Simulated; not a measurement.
# Debugging a many-body input for HgS (Cinnabar)

Aim: the G0W0 gap of HgS (Cinnabar). The first input has a fault.

Method: G0W0 on PBE, plane waves, PAW.

### Step 1. The starting structure

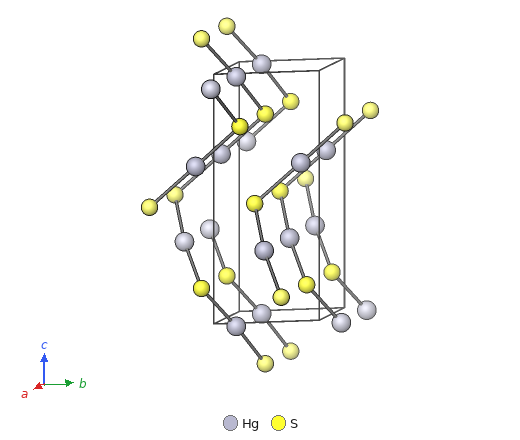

Start, viewed slightly off an axis; mercury light grey, sulfur yellow. 2×1×1 cells are drawn. Some periodic images of atoms are drawn too.

The cell and positions come from the Crystallography Open Database and are kept as given unless a step says otherwise. Spin-orbit coupling is left out unless a step names it. The default PAW set here is soft_2. Its files were made with PBE.

### Step 2. First try

Input file input.yaml:

```yaml
crystal:
  lattice:
    - [4.145, 0.0, 0.0]
    - [-2.0725, 3.5896752987, 0.0]
    - [0.0, 0.0, 9.496]
  atoms:
    - { symbol: Hg, position: [0.7198, 0.0, 0.6666666667] }
    - { symbol: Hg, position: [0.0, 0.7198, 0.3333333333] }
    - { symbol: Hg, position: [0.2802, 0.2802, 0.0] }
    - { symbol: S, position: [0.4889, 0.0, 0.1666666667] }
    - { symbol: S, position: [0.0, 0.4889, 0.8333333333] }
    - { symbol: S, position: [0.5111, 0.5111, 0.5] }
kpoints:
  mp_grid: { grid: [6, 6, 2] }
hamiltonian:
  xc: pbe
scf:
  occupations: { method: fixed }
gw:
  n_empty_bands: 229
  ecut_chi: 10
  qp_bands: [v2, c2]
  qp_kpoints: band_edges
  screening: { model: contour_deformation }
```

Launch:

```console
$ dft run input.yaml --threads 3 --pin off --max-ram 92160MiB --backend cuda --events-out ev --progress --plain --runs-dir out --devices 1 --max-vram 13GiB
```

Numbers of over 12 decimals in the logs are rounded to 6 here.

The log of the run:

```text
GPUs: using 1 of 1 available (devices: 1).
Engine: dft, x86_64-unknown-linux-gnu
Pseudopotentials: kind: paw
Pseudopotential: Hg, paw, valence charge 20, recommended cutoff 420 eV (normal), Hg.paw
Pseudopotential: S, paw, valence charge 6, recommended cutoff 420 eV (normal), S.paw
Functional definition: PBE
  parameter kappa = 0.804
  parameter beta = 0.066725
  exchange = pbe_x(kappa = kappa, mu = beta*pi^2/3)
  correlation = pbe_c(beta = beta)
device memory: the entry about to start is reckoned to put 2.1 GiB on a device that reports 35.9 GiB free (of which the cap on the GPU budget leaves the run 13.0 GiB)
GPU FFT provider: cuFFT
GPU libraries: cuBLAS 13.8.2, cuFFT 12.4.0, cuSOLVER 12.3.4
Crystal: 6 atoms, lattice volume = 141.293 Å³
Basis set: ecut = 420 eV, 2683 PW (Γ)
Bands: 47, of which v1, the nominal top of the filled ones, is band 39 counted from 1 (38 counted from 0)
Symmetry: 6 space group operations
Space group: P3221 (ITA 154), of the structure as read, at distance tolerance 5.2e-5 Å
k-points: 14 of 72 (time reversal used)
Non-local potential: Hg, projectors of the file, l = 0: 3, l = 1: 2, l = 2: 2, l = 3: 1
Non-local potential: S, projectors of the file, l = 0: 2, l = 1: 2, l = 2: 2
PAW form: soft (Blöchl's): semilocal exchange-correlation on the pseudo side does not see the compensation charge
PAW one-centre angular grid: Hg, 590 points (default); XC on 64 Gauss nodes
PAW one-centre angular grid: S, 110 points (default); XC on 64 Gauss nodes
Initial density: superposition of atomic densities (neutral atoms: chi_scale 0, normalization atom), corrected by the library's trained network
Initial wavefunctions: pseudopotential atomic-orbital guess
GPU buffer pool allocated for 57600 grid points (all kernels)
GPU transforms: local potential and band sums: pruned to the plane-wave sphere, on 27×27×64
Functional: x = pbe(κ = 0.804, μ = 0.219515), c = pbe(β = 0.066725)
SCF iter   1: F=—  HF=-44147.267623 eV  |F-HF|=—  |Δ(HF+E_count)|=         —  Δρ=1.48e-3  dr2=2.17e-3  ethr=1.77e-3  ⟨swp⟩=5.2  Hψ=2259  notcnv=0  defer=80
preconditioner: auto → Resta (q_TF=auto, 2.471 Å⁻¹)  ε∞=5.9  [insulator: Δε(μ)=1.446 eV  Ē_g=10.319 eV  n_scr=36 (ndim 8)  ℏωp=23.0 eV  f_vac=0.026  ε∞_Penn≈5.9]
SCF iter   2: F=—  HF=-44147.268455 eV  |F-HF|=—  |Δ(HF+E_count)|=   8.32e-4  Δρ=7.46e-4  dr2=4.47e-4  ethr=2.78e-6  ⟨swp⟩=2.2  Hψ=1226  notcnv=0  defer=81
SCF iter   3: F=—  HF=-44147.268752 eV  |F-HF|=—  |Δ(HF+E_count)|=   2.97e-4  Δρ=1.62e-4  dr2=3.12e-5  ethr=5.73e-7  ⟨swp⟩=2.0  Hψ=1016  notcnv=0  defer=81
SCF iter   4: F=—  HF=-44147.268769 eV  |F-HF|=—  |Δ(HF+E_count)|=   1.69e-5  Δρ=3.64e-5  dr2=2.02e-6  ethr=4.00e-8  ⟨swp⟩=2.0  Hψ=993  notcnv=0  defer=63
SCF iter   5: F=—  HF=-44147.268770 eV  |F-HF|=—  |Δ(HF+E_count)|=   1.19e-6  Δρ=1.13e-5  dr2=2.10e-7  ethr=2.58e-9  ⟨swp⟩=2.4  Hψ=973  notcnv=0  defer=65
SCF iter   6: F=-44147.268770 eV  HF=-44147.268770 eV  |F-HF|=1.22e-8  |Δ(HF+E_count)|=   1.15e-7  Δρ=3.28e-6  dr2=1.77e-8  ethr=1.28e-10  ⟨swp⟩=9.6  Hψ=2406  notcnv=0
SCF 1 converged in 6 iterations: F = -44147.268770 eV  dr2 = 1.77e-8
[...]
device memory: the entry about to start is reckoned to put 2.6 GiB on a device that reports 32.7 GiB free (of which the cap on the GPU budget leaves the run 13.0 GiB)
NSCF: frozen V_eff on 14 k-points
[...]
device memory: the entry about to start is reckoned to put 4.9 GiB on a device that reports 32.6 GiB free (of which the cap on the GPU budget leaves the run 13.0 GiB)
NSCF: frozen V_eff on 14 k-points
G₀W₀ screening: q 1/14
[... further progress lines ...]
SCF converged after 6 iterations
Free energy (F): -44147.268770 eV
Harris-Foulkes:  -44147.268770 eV  (|F-HF|=1.22e-8)
Internal energy: -44147.268770 eV  (E = F + TS)
E sigma→0 (E₀):  -44147.268770 eV
Fermi energy:    8.896247 eV
--- Per-component energies (eV) ---
  E_band       = -1423.330214
  E_kinetic    = 2130.991884
  E_local      = -9767.180725  (includes V_loc(G=0)·N_el)
  E_nonlocal   = 303.546440
  E_hartree    = 4147.630843
  E_xc         = -952.221126
  E_vxc        = -1048.668345  (∫ρ·V_xc dr)
  E_paw        = -31633.418946  (= ΣΔE_a)
  E_vpaw       = -1337.276386  (= ΣTr[D̂ρ^β])
  E_aug_tail   = 0.002792  (compensation charges beyond the density's cutoff)
  E_ewald      = -8376.619933
  E_smearing   = -0.000000  (= −TS)
  E_closure    = 0.000000  (closes the sum)
  Σ components = -44147.268770   (vs F -44147.268770, Δ=0.00e0)
--- Band table (eV; the first three rows and the last of 14) ---
  k-point 0: bands = [... 35 lower, 7.5245, 8.5769, 8.8962, 8.8962, 10.3439, 12.2862, 12.2862, 13.8297, ... 4 higher]
  k-point 1: bands = [... 35 lower, 7.6170, 8.8240, 8.8924, 8.8924, 11.2644, 11.2644, 11.9394, 13.7470, ... 4 higher]
  k-point 2: bands = [... 35 lower, 7.8145, 8.1465, 8.5328, 8.7850, 10.8532, 12.4508, 12.7858, 13.1972, ... 4 higher]
  k-point 13: bands = [... 35 lower, 6.8923, 6.9642, 6.9642, 8.3446, 11.6700, 12.3247, 12.3247, 13.8640, ... 4 higher]
--- G₀W₀: contour deformation, 7 samples at zero and on the imaginary axis and 1 off it, 72 q-points, 229 empty bands' worth ---
  eigenvalues of the whole cell's RPA ε∞ on this k-mesh (on a slab, of 1 + 4πα/V) = 8.4396, 8.4396, 10.5754; static W/v taken at q = 0 is 0.107778
  gw.qp_kpoints: band_edges: 13 of 14 stored k-points solved, in 1 pass; an edge of the gap read off the rows below is read off those points alone
    valence top: of the k-points left out ik 13 came nearest to being solved in a further pass, in band 39 (counted from 1, as in the quasiparticle table): it holds the edge there only if its correction is more favourable than any solved in that band by at least 0.535 eV; those differ by 0.074 eV
    conduction bottom: of the k-points left out ik 13 came nearest to being solved in a further pass, in band 40 (counted from 1, as in the quasiparticle table): it holds the edge there only if its correction is more favourable than any solved in that band by at least 1.326 eV; those differ by 0.363 eV
    ik  band        ε_KS         Σx   Σc(E_QP)       V_xc       Z   E_QP_lin       E_QP  E_QP is
     0    38      8.8962   -20.6559     2.6975   -17.8501  0.8065     8.7878     8.7880  root
     0    39      8.8962   -20.6559     2.6975   -17.8501  0.8065     8.7878     8.7880  root
     0    40     10.3439   -15.3534    -2.2717   -18.3800  0.8224    11.1047    11.0988  root
     0    41     12.2862    -9.8380    -3.2461   -13.8613  0.8165    13.0730    13.0633  root
     1    38      8.8924   -20.9159     2.7047   -18.0933  0.8072     8.7743     8.7745  root
     1    39      8.8924   -20.9159     2.7047   -18.0933  0.8072     8.7743     8.7745  root
     1    40     11.2644   -13.4965    -2.8902   -17.3633  0.8170    12.2552    12.2410  root
     1    41     11.2644   -13.4965    -2.8902   -17.3633  0.8170    12.2552    12.2410  root
     2    38      8.5328   -20.2767     2.8201   -17.3102  0.8015     8.3861     8.3864  root
     2    39      8.7850   -20.2840     2.6843   -17.5081  0.8056     8.6932     8.6934  root
     2    40     10.8532   -13.3498    -2.7210   -17.0000  0.8201    11.7936    11.7824  root
     2    41     12.4508   -11.6679    -3.4256   -16.2952  0.8036    13.6864    13.6525  root
     3    38      8.4414   -19.7761     2.8925   -16.7474  0.7985     8.3049     8.3052  root
     3    39      8.8215   -20.8684     2.6577   -18.0864  0.8073     8.6971     8.6974  root
[...]
11    41     11.7580   -11.4664    -3.0704   -15.6076  0.8133    12.8487    12.8288  root
    12    38      8.1071   -20.1181     2.7318   -17.2394  0.8019     7.9598     7.9602  root
    12    39      8.1071   -20.1181     2.7318   -17.2394  0.8019     7.9598     7.9602  root
    12    40     11.3863   -10.5170    -3.0709   -14.6247  0.8212    12.4386    12.4230  root
    12    41     11.7091   -10.4553    -3.1693   -14.6674  0.8152    12.7704    12.7518  root
```

Wall time 39 s (1 × NVIDIA H100 80GB HBM3 (shared by 6 runs) with 3 threads of AMD EPYC 7R13 (Zen 3), shared host); peak memory 1.3 GiB; 63 s of CPU time.

**What went wrong?**

The run ended normally, though the input holds a fault or crude settings.

The fault: screening cutoff of 10 eV. Nearly all local fields and short-range correlation are left out.

It printed a gap of 2.31 eV, which is an artefact of the settings.

### Step 3. A better input

Now the one-shot GW correction: screening in the RPA, then the self-energy of the levels asked for.

Changes to input.yaml since step 2:

```diff
@@ -19,4 +19,4 @@
 gw:
-  n_empty_bands: 229
-  ecut_chi: 10
+  n_empty_bands: 421
+  ecut_chi: 120
   qp_bands: [v2, c2]
```

The log of the run:

```text
GPUs: using 1 of 1 available (devices: 1).
[...]
GPU FFT provider: cuFFT
GPU libraries: cuBLAS 13.8.2, cuFFT 12.4.0, cuSOLVER 12.3.4
Crystal: 6 atoms, lattice volume = 141.293 Å³
Basis set: ecut = 420 eV, 2683 PW (Γ)
Bands: 47, of which v1, the nominal top of the filled ones, is band 39 counted from 1 (38 counted from 0)
[... 1 set-up line as in the run before ...]
[...]
k-points: 14 of 72 (time reversal used)
[...]
GPU buffer pool allocated for 57600 grid points (all kernels)
[...]
SCF iter   1: F=—  HF=-44147.267623 eV  |F-HF|=—  |Δ(HF+E_count)|=         —  Δρ=1.48e-3  dr2=2.17e-3  ethr=1.77e-3  ⟨swp⟩=5.2  Hψ=2259  notcnv=0  defer=80
[...]
SCF iter   6: F=-44147.268770 eV  HF=-44147.268770 eV  |F-HF|=1.22e-8  |Δ(HF+E_count)|=   1.15e-7  Δρ=3.28e-6  dr2=1.77e-8  ethr=1.28e-10  ⟨swp⟩=9.6  Hψ=2406  notcnv=0
SCF 1 converged in 6 iterations: F = -44147.268770 eV  dr2 = 1.77e-8
[...]
0    38      8.8962   -20.6559     2.2851   -17.8501  0.7459     8.3709     8.3756  root
     0    39      8.8962   -20.6559     2.2851   -17.8501  0.7459     8.3709     8.3756  root
     0    40     10.3439   -15.3534    -2.7702   -18.3800  0.7750    10.6008    10.6002  root
     0    41     12.2862    -9.8380    -3.8236   -13.8613  0.7828    12.4864    12.4858  root
     1    38      8.8924   -20.9159     2.2930   -18.0933  0.7469     8.3580     8.3628  root
     1    39      8.8924   -20.9159     2.2930   -18.0933  0.7469     8.3580     8.3628  root
     1    40     11.2644   -13.4965    -3.5236   -17.3633  0.7713    11.6092    11.6076  root
     1    41     11.2644   -13.4965    -3.5236   -17.3633  0.7713    11.6092    11.6076  root
[...]
12    38      8.1071   -20.1181     2.3241   -17.2394  0.7446     7.5464     7.5526  root
    12    39      8.1071   -20.1181     2.3241   -17.2394  0.7446     7.5464     7.5526  root
    12    40     11.3863   -10.5170    -3.8129   -14.6247  0.7860    11.6822    11.6811  root
    12    41     11.7091   -10.4553    -3.8843   -14.6674  0.7765    12.0385    12.0369  root
[key lines of the parts left out:]
SCF converged after 6 iterations
Free energy (F): -44147.268770 eV
Fermi energy:    8.896247 eV
```

Wall time 46 s (1 × NVIDIA H100 80GB HBM3 (shared by 6 runs) with 3 threads); peak memory 1.8 GiB.

Numbers from this step:

- bands summed: 460
- RPA ε∞ on this mesh (eigenvalues): 7.301, 7.301, 9.547
- plane waves in the screening matrix: 425
- q-points in the mesh: 72
- G0W0 gap on the mesh: 2.225 eV
- k of the valence top: 0, 0, 0
- k of the conduction bottom: 0, 0, 0
- starting gap on the mesh: 1.448 eV
- Z at the valence top: 0.7459
- Z at the conduction bottom: 0.7750
- least direct G0W0 gap on the computed points: 2.225 eV

The gap on the mesh goes from 1.45 eV to 2.22 eV, a correction of +0.78 eV. Between the two edge states, bare exchange in place of the xc potential would open the gap by 5.83 eV, and correlation takes back 5.06 eV.

### Step 4. What came out

| Property | Result |
| --- | --- |
| first try | converged after 39 s |
| better run | G0W0 gap on the mesh 2.22 eV (6×6×2 mesh, 421 empty bands, screening to 120 eV) |

In words: The second run differs in: empty bands and screening cutoff (eV). Bands and cutoff are finite, so the gap is not at the basis limit. The miss can reach some tenths of an eV and take either sign; the mesh is an error of its own. The many-body steps are scalar-relativistic: spin-orbit coupling is not in them.

[Paths, hosts, dates, memory and timing lines, banners, echoed tables and standing remarks are left out of the program output.]

[Logs are printed without paths, hosts, clocks, repeated set-up lines and the standing remarks that a program may print on its own settings, such as how far it seeks lower states.]

[Runs of the session that timed out or met a known fault of the program may be left out.]

[Cells called generated may have been cut or substituted from an entry of the Crystallography Open Database or the Materials Project.]

[Hosts, paths, dates, database ids (printed as entryN), source tags and the programs' standing remarks are cut or masked in the printed files.]
